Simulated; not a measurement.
# AlN (P6_3mc): the host for defect calculations, part 3 of 3

Aim: the runs on the perfect crystal AlN (P6_3mc) that a defect calculation needs first.

Plane-wave PAW DFT, r2SCAN; single point of the host's primitive cell on a dense mesh; PAW set soft_1 (the session's first sound run).

So far: The structure; Primitive cell on a dense mesh; Self-consistent run; Defect free supercell relaxed from its symmetric sites.

## Step 5: Defect free supercell relaxed from displaced atoms

This step: plane-wave PAW DFT, r2SCAN; relaxation of the defect-free supercell from random displacements, a test of the host's stability; PAW set soft_1.

Contents of pristine.rattled/input.yaml:

```yaml
crystal:
  lattice:
    - [9.1797720529, 8.47e-08, 0.0]
    - [-4.5898860998, 7.9499157564, 0.0]
    - [0.0, 0.0, 9.8071305533]
  atoms:
    - { symbol: Al, position: [0.2222222222, 0.1111111111, 0.2496016674] }
    - { symbol: Al, position: [0.1111111111, 0.2222222222, 0.4996016674] }
    - { symbol: "N", position: [0.2222222222, 0.1111111111, 0.4403983326] }
    - { symbol: "N", position: [0.1111111111, 0.2222222222, 0.1903983326] }
    - { symbol: Al, position: [0.2222222222, 0.1111111111, 0.7496016674] }
    - { symbol: Al, position: [0.1111111111, 0.2222222222, 0.9996016674] }
    - { symbol: "N", position: [0.2222222222, 0.1111111111, 0.9403983326] }
    - { symbol: "N", position: [0.1111111111, 0.2222222222, 0.6903983326] }
    - { symbol: Al, position: [0.2222222222, 0.4444444444, 0.2496016674] }
    - { symbol: Al, position: [0.1111111111, 0.5555555556, 0.4996016674] }
    - { symbol: "N", position: [0.2222222222, 0.4444444444, 0.4403983326] }
    - { symbol: "N", position: [0.1111111111, 0.5555555556, 0.1903983326] }
    - { symbol: Al, position: [0.2222222222, 0.4444444444, 0.7496016674] }
    - { symbol: Al, position: [0.1111111111, 0.5555555556, 0.9996016674] }
    - { symbol: "N", position: [0.2222222222, 0.4444444444, 0.9403983326] }
    - { symbol: "N", position: [0.1111111111, 0.5555555556, 0.6903983326] }
    - { symbol: Al, position: [0.2222222222, 0.7777777778, 0.2496016674] }
    - { symbol: Al, position: [0.1111111111, 0.8888888889, 0.4996016674] }
    - { symbol: "N", position: [0.2222222222, 0.7777777778, 0.4403983326] }
    - { symbol: "N", position: [0.1111111111, 0.8888888889, 0.1903983326] }
    - { symbol: Al, position: [0.2222222222, 0.7777777778, 0.7496016674] }
    - { symbol: Al, position: [0.1111111111, 0.8888888889, 0.9996016674] }
    - { symbol: "N", position: [0.2222222222, 0.7777777778, 0.9403983326] }
    - { symbol: "N", position: [0.1111111111, 0.8888888889, 0.6903983326] }
    - { symbol: Al, position: [0.5555555556, 0.1111111111, 0.2496016674] }
    - { symbol: Al, position: [0.4444444444, 0.2222222222, 0.4996016674] }
    - { symbol: "N", position: [0.5555555556, 0.1111111111, 0.4403983326] }
    - { symbol: "N", position: [0.4444444444, 0.2222222222, 0.1903983326] }
    - { symbol: Al, position: [0.5555555556, 0.1111111111, 0.7496016674] }
    - { symbol: Al, position: [0.4444444444, 0.2222222222, 0.9996016674] }
    - { symbol: "N", position: [0.5555555556, 0.1111111111, 0.9403983326] }
    - { symbol: "N", position: [0.4444444444, 0.2222222222, 0.6903983326] }
    - { symbol: Al, position: [0.5555555556, 0.4444444444, 0.2496016674] }
    - { symbol: Al, position: [0.4444444444, 0.5555555556, 0.4996016674] }
    - { symbol: "N", position: [0.5555555556, 0.4444444444, 0.4403983326] }
    - { symbol: "N", position: [0.4444444444, 0.5555555556, 0.1903983326] }
    - { symbol: Al, position: [0.5555555556, 0.4444444444, 0.7496016674] }
    - { symbol: Al, position: [0.4444444444, 0.5555555556, 0.9996016674] }
    - { symbol: "N", position: [0.5555555556, 0.4444444444, 0.9403983326] }
    - { symbol: "N", position: [0.4444444444, 0.5555555556, 0.6903983326] }
    - { symbol: Al, position: [0.5555555556, 0.7777777778, 0.2496016674] }
    - { symbol: Al, position: [0.4444444444, 0.8888888889, 0.4996016674] }
    - { symbol: "N", position: [0.5555555556, 0.7777777778, 0.4403983326] }
    - { symbol: "N", position: [0.4444444444, 0.8888888889, 0.1903983326] }
    - { symbol: Al, position: [0.5555555556, 0.7777777778, 0.7496016674] }
    - { symbol: Al, position: [0.4444444444, 0.8888888889, 0.9996016674] }
    - { symbol: "N", position: [0.5555555556, 0.7777777778, 0.9403983326] }
    - { symbol: "N", position: [0.4444444444, 0.8888888889, 0.6903983326] }
    - { symbol: Al, position: [0.8888888889, 0.1111111111, 0.2496016674] }
    - { symbol: Al, position: [0.7777777778, 0.2222222222, 0.4996016674] }
    - { symbol: "N", position: [0.8888888889, 0.1111111111, 0.4403983326] }
    - { symbol: "N", position: [0.7777777778, 0.2222222222, 0.1903983326] }
    - { symbol: Al, position: [0.8888888889, 0.1111111111, 0.7496016674] }
    - { symbol: Al, position: [0.7777777778, 0.2222222222, 0.9996016674] }
    - { symbol: "N", position: [0.8888888889, 0.1111111111, 0.9403983326] }
    - { symbol: "N", position: [0.7777777778, 0.2222222222, 0.6903983326] }
    - { symbol: Al, position: [0.8888888889, 0.4444444444, 0.2496016674] }
    - { symbol: Al, position: [0.7777777778, 0.5555555556, 0.4996016674] }
    - { symbol: "N", position: [0.8888888889, 0.4444444444, 0.4403983326] }
    - { symbol: "N", position: [0.7777777778, 0.5555555556, 0.1903983326] }
    - { symbol: Al, position: [0.8888888889, 0.4444444444, 0.7496016674] }
    - { symbol: Al, position: [0.7777777778, 0.5555555556, 0.9996016674] }
    - { symbol: "N", position: [0.8888888889, 0.4444444444, 0.9403983326] }
    - { symbol: "N", position: [0.7777777778, 0.5555555556, 0.6903983326] }
    - { symbol: Al, position: [0.8888888889, 0.7777777778, 0.2496016674] }
    - { symbol: Al, position: [0.7777777778, 0.8888888889, 0.4996016674] }
    - { symbol: "N", position: [0.8888888889, 0.7777777778, 0.4403983326] }
    - { symbol: "N", position: [0.7777777778, 0.8888888889, 0.1903983326] }
    - { symbol: Al, position: [0.8888888889, 0.7777777778, 0.7496016674] }
    - { symbol: Al, position: [0.7777777778, 0.8888888889, 0.9996016674] }
    - { symbol: "N", position: [0.8888888889, 0.7777777778, 0.9403983326] }
    - { symbol: "N", position: [0.7777777778, 0.8888888889, 0.6903983326] }
basis:
  ecutwfc: 500
  xc_grid: 2
hamiltonian:
  xc: r2scan
  pseudopotentials: { kind: paw, paw: { folder: soft_1 } }
kpoints:
  mp_grid: { grid: [1, 1, 1], shift: [0.25, 0.25, 0.25] }
scf:
  occupations: { method: fermi_dirac, width: 0.01 }
  max_iter: 80
output:
  forces: true
relax:
  f_tol: 0.01
  max_steps: 120
  random_displacement: { amplitude: 0.08, seed: 3605 }
checkpoint:
  write: "../pristine.rattled.run"
  compress: false
  write_wavefunctions: false
  write_every: 100000
```

The run is started by

```
$ dft run input.yaml --threads 4 --pin off --max-ram 7536MiB --backend cpu --events-out ev --progress --plain --runs-dir out
```

Numbers of over 12 decimals in the logs are rounded to 6 here.

Log:

```text
[...]
Crystal: 72 atoms, lattice volume = 715.709 Å³
Basis set: ecut = 500 eV, 18143 PW (Γ), exchange–correlation on 144×144×144 points (8 copies of the dense FFT grid, shifted against one another)
Bands: 216, of which v1, the nominal top of the filled ones, is band 144 counted from 1 (143 counted from 0)
Symmetry: 1 space group operations
k-points: 1
[...]
SCF iter   1: F=—  HF=-33460.521944 eV  |F-HF|=—  |Δ(HF+E_count)|=         —  Δρ=1.44e-1  dr2=1.78e2  dr2_τ=2.16e1  ethr=3.10e-3  ⟨swp⟩=6.0  Hψ=846  notcnv=0  defer=48
[...]
SCF iter   9: F=-33419.875976 eV  HF=-33419.875976 eV  |F-HF|=1.04e-8  |Δ(HF+E_count)|=   4.43e-7  Δρ=3.19e-6  dr2=3.78e-8  dr2_τ=4.91e-9  ethr=8.68e-10  ⟨swp⟩=3.0  Hψ=458  notcnv=0
SCF 1 converged in 9 iterations: F = -33419.875976 eV  dr2 = 3.78e-8
[...]
relax step   1: F+E_penalty+E_count = -33419.87597626 eV  Δ(F+E_penalty+E_count) = +0.000e0 eV  max|allowed force component| = 3.501e0 eV/Å  Δτ_max = 0.0000 Å  (9 SCF iters, dr2 threshold 2.50e-6 eV, accepted)
[...]
relax step   2: F+E_penalty+E_count = -33423.82567839 eV  Δ(F+E_penalty+E_count) = -3.950e0 eV  max|allowed force component| = 1.850e0 eV/Å  Δτ_max = 0.0818 Å  (6 SCF iters, dr2 threshold 1.00e-4 eV, accepted)
relax step   3: F+E_penalty+E_count = -33425.47250429 eV  Δ(F+E_penalty+E_count) = -1.647e0 eV  max|allowed force component| = 3.281e-2 eV/Å  Δτ_max = 0.0648 Å  (6 SCF iters, dr2 threshold 1.00e-4 eV, accepted)
relax step   4: F+E_penalty+E_count = -33425.47250537 eV  Δ(F+E_penalty+E_count) = -1.085e-6 eV  max|allowed force component| = 3.274e-2 eV/Å  Δτ_max = 0.0000 Å  (4 SCF iters, accepted)
SCF iter   1: F=—  HF=-33425.473301 eV  |F-HF|=—  |Δ(HF+E_count)|=         —  Δρ=2.18e-4  dr2=3.87e-4  dr2_τ=1.24e-3  ethr=2.61e-6  ⟨swp⟩=2.0  Hψ=346  notcnv=0  defer=14
[...]
SCF iter   5: F=-33425.473128 eV  HF=-33425.473128 eV  |F-HF|=1.63e-8  |Δ(HF+E_count)|=   2.82e-7  Δρ=2.28e-6  dr2=4.22e-8  dr2_τ=5.31e-9  ethr=3.47e-11  ⟨swp⟩=4.0  Hψ=536  notcnv=0
SCF 5 converged in 5 iterations: F = -33425.473128 eV  dr2 = 4.22e-8
relax step   5: F+E_penalty+E_count = -33425.47312843 eV  Δ(F+E_penalty+E_count) = -6.231e-4 eV  max|allowed force component| = 7.759e-3 eV/Å  Δτ_max = 0.0025 Å  (5 SCF iters, accepted)
[...]
SCF iter   2: F=-33425.473128 eV  HF=-33425.473128 eV  |F-HF|=2.40e-10  |Δ(HF+E_count)|=   5.28e-9  Δρ=1.04e-6  dr2=9.53e-9  dr2_τ=5.82e-10  ethr=1.47e-11  ⟨swp⟩=3.0  Hψ=468  notcnv=0
SCF 6 converged in 2 iterations: F = -33425.473128 eV  dr2 = 9.53e-9
SCF converged after 2 iterations
Free energy (F): -33425.473128 eV
[...]
Internal energy: -33425.473128 eV  (E = F + TS)
E sigma→0 (E₀):  -33425.473128 eV
Fermi energy:    10.324896 eV
[...]
--- Forces (eV/Å), atoms counted from 1 ---
  atom   1  Al    -0.00258780     0.00155306     0.00488686
  atom   2  Al    -0.00150311    -0.00061632     0.00127944
  atom   3  N     -0.00178483    -0.00133728    -0.00298277
  atom   4  N     -0.00184507     0.00074197     0.00071935
  atom   5  Al     0.00287479    -0.00154717    -0.00219852
  atom   6  Al    -0.00160482     0.00181987    -0.00312188
  atom   7  N      0.00172330    -0.00091117     0.00205010
  atom   8  N     -0.00385411     0.00257689     0.00172446
  atom   9  Al    -0.00405424    -0.00317956     0.00270684
  atom  10  Al    -0.00255822    -0.00081336    -0.00343754
  atom  11  N      0.00207523    -0.00112511     0.00100383
  atom  12  N      0.00205344    -0.00015231     0.00287737
  atom  13  Al     0.00045079     0.00112069    -0.00111117
  atom  14  Al    -0.00147267     0.00032382     0.00102968
  atom  15  N     -0.00128370    -0.00027250     0.00147869
  atom  16  N     -0.00118351     0.00343568    -0.00019534
  atom  17  Al    -0.00570997    -0.00249906     0.00422816
  atom  18  Al     0.00715741    -0.00251509     0.00410177
  atom  19  N     -0.00613690     0.00128768    -0.00195469
  atom  20  N      0.00315114    -0.00011790     0.00045302
  atom  21  Al    -0.00232250    -0.00241464     0.00369878
  atom  22  Al    -0.00019784     0.00002692     0.00037372
  atom  23  N     -0.00003997    -0.00278304    -0.00330068
  atom  24  N     -0.00239889     0.00182923    -0.00238136
  atom  25  Al     0.00038661     0.00570323    -0.00081213
  atom  26  Al     0.00734899     0.00177178     0.00131332
  atom  27  N     -0.00527775     0.00020990    -0.00175342
  atom  28  N      0.00274201    -0.00313265     0.00067272
  atom  29  Al    -0.00214212     0.00240221     0.00355372
  atom  30  Al     0.00130905     0.00362130    -0.00090745
  atom  31  N     -0.00204557    -0.00219106     0.00148289
  atom  32  N      0.00036007    -0.00172693    -0.00090464
  atom  33  Al     0.00131088     0.00006450     0.00547086
  atom  34  Al     0.00167691     0.00031016     0.00304611
  atom  35  N     -0.00146209    -0.00234224     0.00028867
  atom  36  N      0.00167296     0.00153408    -0.00269530
  atom  37  Al    -0.00076626     0.00301290    -0.00160719
  atom  38  Al    -0.00268585    -0.00146536    -0.00125640
  atom  39  N      0.00078385    -0.00082796     0.00019123
  atom  40  N      0.00141747    -0.00151732     0.00022457
[...]
atom  61  Al     0.00310585    -0.00099060     0.00158351
  atom  62  Al     0.00060101    -0.00253591     0.00259760
  atom  63  N     -0.00130171    -0.00136904    -0.00020624
  atom  64  N      0.00186671    -0.00059672    -0.00290022
  atom  65  Al     0.00188342    -0.00130114     0.00268746
  atom  66  Al     0.00423727     0.00126980     0.00590533
  atom  67  N     -0.00226237    -0.00395329    -0.00091326
  atom  68  N     -0.00274523    -0.00264590    -0.00237127
  atom  69  Al    -0.00031854    -0.00280537     0.00391213
  atom  70  Al    -0.00353062    -0.00027857     0.00466349
  atom  71  N      0.00365148    -0.00193553    -0.00243351
  atom  72  N      0.00147194    -0.00228409    -0.00727029
  max |Σ_I F_I| component: 3.61e-2 eV/Å
--- Relaxed structure (5 steps of the walk, 5 accepted, 0 SCFs on fresh bases) ---
  F+E_penalty+E_count = -33425.47312843 eV   max|allowed force component| = 7.759e-3 eV/Å
  atoms:
    - { symbol: Al, position: [0.222644, 0.111981, 0.248630] }
    - { symbol: Al, position: [0.111506, 0.223171, 0.498629] }
    - { symbol: N, position: [0.222456, 0.112201, 0.439428] }
    - { symbol: N, position: [0.111690, 0.222955, 0.189450] }
    - { symbol: Al, position: [0.222639, 0.111992, 0.748671] }
    - { symbol: Al, position: [0.111503, 0.223153, 0.998693] }
    - { symbol: N, position: [0.222436, 0.112189, 0.939439] }
    - { symbol: N, position: [0.111708, 0.222940, 0.689414] }
    - { symbol: Al, position: [0.222645, 0.445355, 0.248634] }
    - { symbol: Al, position: [0.111516, 0.556518, 0.498695] }
    - { symbol: N, position: [0.222431, 0.445546, 0.439418] }
    - { symbol: N, position: [0.111683, 0.556310, 0.189405] }
    - { symbol: Al, position: [0.222647, 0.445307, 0.748673] }
    - { symbol: Al, position: [0.111521, 0.556499, 0.998630] }
    - { symbol: N, position: [0.222483, 0.445525, 0.939445] }
    - { symbol: N, position: [0.111692, 0.556272, 0.689466] }
    - { symbol: Al, position: [0.222687, 0.778687, 0.248625] }
    - { symbol: Al, position: [0.111476, 0.889834, 0.498628] }
    - { symbol: N, position: [0.222494, 0.778876, 0.439435] }
    - { symbol: N, position: [0.111658, 0.889610, 0.189438] }
    - { symbol: Al, position: [0.222692, 0.778679, 0.748653] }
    - { symbol: Al, position: [0.111492, 0.889815, 0.998658] }
    - { symbol: N, position: [0.222486, 0.778896, 0.939451] }
    - { symbol: N, position: [0.111718, 0.889614, 0.689434] }
    - { symbol: Al, position: [0.555975, 0.111996, 0.248678] }
    - { symbol: Al, position: [0.444789, 0.223153, 0.498654] }
    - { symbol: N, position: [0.555821, 0.112216, 0.439463] }
    - { symbol: N, position: [0.445006, 0.222957, 0.189429] }
    - { symbol: Al, position: [0.556008, 0.112006, 0.748617] }
    - { symbol: Al, position: [0.444811, 0.223121, 0.998654] }
    - { symbol: N, position: [0.555816, 0.112224, 0.939403] }
    - { symbol: N, position: [0.445016, 0.222959, 0.689443] }
    - { symbol: Al, position: [0.555960, 0.445330, 0.248614] }
    - { symbol: Al, position: [0.444801, 0.556481, 0.498627] }
    - { symbol: N, position: [0.555770, 0.445531, 0.439410] }
    - { symbol: N, position: [0.445002, 0.556301, 0.189452] }
    - { symbol: Al, position: [0.555949, 0.445307, 0.748686] }
    - { symbol: Al, position: [0.444863, 0.556518, 0.998670] }
    - { symbol: N, position: [0.555776, 0.445521, 0.939457] }
    - { symbol: N, position: [0.445011, 0.556281, 0.689418] }
    - { symbol: Al, position: [0.555963, 0.778665, 0.248655] }
    - { symbol: Al, position: [0.444838, 0.889838, 0.498660] }
    - { symbol: N, position: [0.555798, 0.778878, 0.439453] }
    - { symbol: N, position: [0.445037, 0.889665, 0.189405] }
    - { symbol: Al, position: [0.556028, 0.778648, 0.748609] }
    - { symbol: Al, position: [0.444873, 0.889850, 0.998621] }
    - { symbol: N, position: [0.555805, 0.778873, 0.939419] }
    - { symbol: N, position: [0.445052, 0.889633, 0.689466] }
    - { symbol: Al, position: [0.889289, 0.112006, 0.248641] }
    - { symbol: Al, position: [0.778208, 0.223204, 0.498643] }
    - { symbol: N, position: [0.889123, 0.112229, 0.439417] }
    - { symbol: N, position: [0.778356, 0.223006, 0.189438] }
    - { symbol: Al, position: [0.889343, 0.112045, 0.748667] }
    - { symbol: Al, position: [0.778154, 0.223165, 0.998648] }
    - { symbol: N, position: [0.889132, 0.112225, 0.939440] }
    - { symbol: N, position: [0.778381, 0.223000, 0.689424] }
    - { symbol: Al, position: [0.889323, 0.445382, 0.248664] }
    - { symbol: Al, position: [0.778103, 0.556489, 0.498675] }
    - { symbol: N, position: [0.889138, 0.445592, 0.439443] }
    - { symbol: N, position: [0.778322, 0.556306, 0.189414] }
    - { symbol: Al, position: [0.889298, 0.445368, 0.748653] }
    - { symbol: Al, position: [0.778175, 0.556520, 0.998629] }
    - { symbol: N, position: [0.889141, 0.445557, 0.939432] }
    - { symbol: N, position: [0.778322, 0.556318, 0.689465] }
    - { symbol: Al, position: [0.889284, 0.778675, 0.248646] }
    - { symbol: Al, position: [0.778153, 0.889858, 0.498635] }
    - { symbol: N, position: [0.889116, 0.778890, 0.439443] }
    - { symbol: N, position: [0.778353, 0.889649, 0.189434] }
    - { symbol: Al, position: [0.889348, 0.778717, 0.748632] }
    - { symbol: Al, position: [0.778186, 0.889848, 0.998628] }
    - { symbol: N, position: [0.889123, 0.778896, 0.939430] }
    - { symbol: N, position: [0.778392, 0.889685, 0.689454] }
```

The job ended after 51 s (4 threads of Arm Neoverse V1, shared host; peak memory 1.5 GiB).

Relaxation path:

```
step  energy less that of the first step (eV)  largest force component (eV/Å)
   1                                   0.0000                          3.5005
   2                                  -3.9497                          1.8500
   3                                  -5.5965                          0.0328
   4                                  -5.5965                          0.0327
   5                                  -5.5972                          0.0078
```

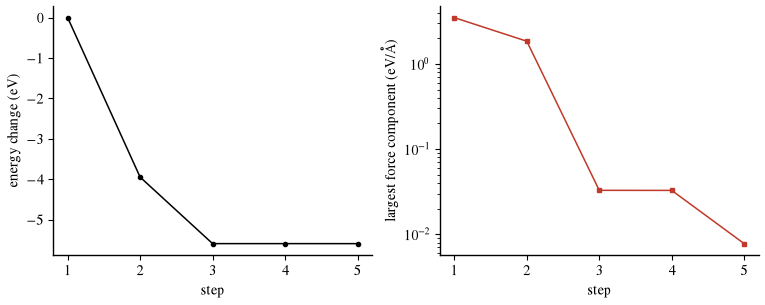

Energy and largest force along the relaxation.

The relaxation ends 78 meV an atom lower than the displaced start, with a largest force component of 0.0078 eV/Å.

## Step 6: Summary of results

| Item | Value |
| --- | --- |
| supercell relaxed in its symmetry less the displaced and relaxed one | -0.001 eV |
| energy an atom at one point at (¼, ¼, ¼) less that on the dense mesh | -0.014 eV |

In words: Step 5: The energy fell by 5.597 eV from the randomly displaced start; the atoms end within 0.005 Å of the sites as typed, once the mean shift is taken out. The displaced cell ends within 0.01 eV of the symmetric one relaxed in its symmetry, so no lower structure shows in this supercell. All at zero temperature.

[Logs are printed without paths, hosts, clocks, repeated set-up lines and the standing remarks that a program may print on its own settings, such as how far it seeks lower states.]

[Hosts, paths, dates, database ids (printed as entryN), source tags and the programs' standing remarks are cut or masked in the printed files.]

[Runs of the host that timed out are not shown.]

[For some hosts the program warned that the k-mesh of the response run may be too coarse for force constants and the static dielectric constant; such warnings are not always shown.]
